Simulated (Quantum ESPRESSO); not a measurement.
Consider DyZn (P4/mmm).

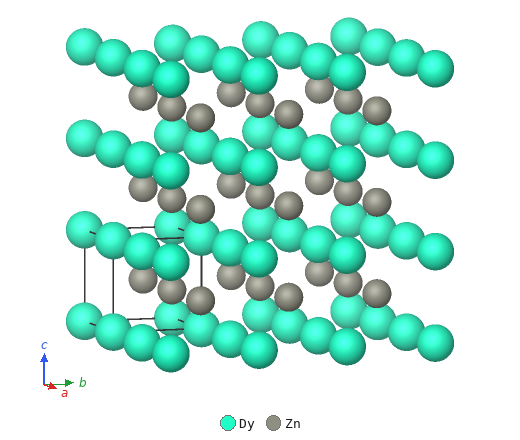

The structure (dysprosium teal, zinc grey). 3×3×3 cells are drawn. Some periodic images of atoms are drawn too.

```xyz
2
Lattice="3.5680 0.0000 0.0000 0.0000 3.5680 0.0000 0.0000 0.0000 3.5450" Properties=species:S:1:pos:R:3 pbc="T T T"
Dy    0.0000    0.0000    0.0000
Zn    1.7840    1.7840    1.7725
```

Absorber: atom 2, with 8 Dy at 3.08 Å, 2 Zn at 3.54 Å and 4 Zn at 3.57 Å (cube and octahedron, as in bcc, site symmetry 4/mmm). Method: Quantum ESPRESSO XSpectra, LDA, excited-electron core hole (neutral cell), 8-atom cell with 6.2 Å between holes, 5×5×5 k points, dipole transitions, Lorentzian half width 0.83 eV up to 4 eV, rising linearly to 1.75 eV at 25 eV (not a setting of the program: the run's 0.4 eV curve was folded afterwards with a further Lorentzian), without spin-orbit coupling.

Question: Predict the near-edge structure at the Zn K edge.

Main maxima up to 30 eV above the zero (height): 1.7 eV (0.79), 8.6 eV (1.56) and 21.9 eV (1.16). A K edge sees empty p states on the absorber. The total-energy difference is 9676.18 eV. One term is added: -30.82 eV, since the hole is spin-paired here and a spin-polarised one costs that much less in the free atom (computed apart). The photon energy is then 9645.36 eV. The tabulated edge of the element is 9659 eV. The functional leaves an error in such absolute values: in the free atom LDA prices this hole 19.1 eV below PBE (computed apart), and PBE is itself good to a few eV.

The Zn K spectrum (energy from the energy zero of the input (xe0, at the border of filled and empty states); intensity scaled to a mean of 1 over the first 20 eV; folded afterwards to Lorentzian half width 0.83 eV up to 4 eV, rising linearly to 1.75 eV at 25 eV; the points at xe0, where the cut of filled states can leave a spike, are interpolated):

| E (eV) | intensity |
| --- | --- |
| -2.0 | 0.11 |
| -0.5 | 0.25 |
| 1.0 | 0.65 |
| 2.5 | 0.73 |
| 4.0 | 0.61 |
| 5.5 | 0.92 |
| 7.0 | 1.21 |
| 8.5 | 1.55 |
| 10.0 | 1.31 |
| 11.5 | 1.09 |
| 13.0 | 1.00 |
| 14.5 | 0.97 |
| 16.0 | 0.97 |
| 17.5 | 0.99 |
| 19.0 | 1.11 |
| 20.5 | 1.15 |
| 22.0 | 1.16 |
| 23.5 | 1.11 |
| 25.0 | 1.05 |
| 26.5 | 1.03 |
| 28.0 | 1.03 |
| 29.5 | 1.07 |
| 31.0 | 1.13 |

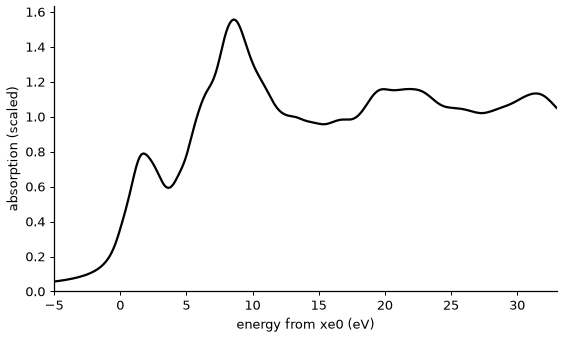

The Zn K edge.

The run has no spin polarisation, although Dy can carry a moment. Lanthanide 4f electrons are frozen in the core. The holes are only 6.2 Å apart, so the shape is probably not converged with cell size; no larger cell was run here. The structure is a published determination, not relaxed.

Measured cost of the runs behind these results (LDA, DyZn, cutoff 62 Ry), all on 4 MPI ranks of AMD EPYC 9R45 (Zen 5), shared host:

| program | run | atoms | k-mesh | core hole | wall time |
| --- | --- | --- | --- | --- | --- |
| Quantum ESPRESSO's pw.x | SCF | 2 | 8×8×8 | – | 5.1 s |
| Quantum ESPRESSO's pw.x | SCF | 8 | 5×5×5 | XCH | 32 s |
| Quantum ESPRESSO's xspectra.x | absorption spectrum | 8 | 5×5×5 | XCH | 2.9 min |

Each time is that of one step. Some steps read the files of earlier runs, which need not all be listed here.

[Banner, clock and machine lines of the logs are left out without a mark of their own.]

[Logs are printed without paths, hosts, clocks, repeated set-up lines and the standing remarks that a program may print on its own settings, such as how far it seeks lower states.]

[Hosts, paths, dates, database ids (printed as entryN), source tags and the programs' standing remarks are cut or masked in the printed files.]

[Lists of maxima count a maximum above −3 eV only where it reaches 4 % of the highest in the window and stands out from its surroundings by 2 % of it (1.5 % where it reaches 55 %); shoulders and weaker maxima are passed over, and of the rest the first, up to two pre-edge ones and the few strongest are named.]

[This study's Quantum ESPRESSO runs used version 7.5.]
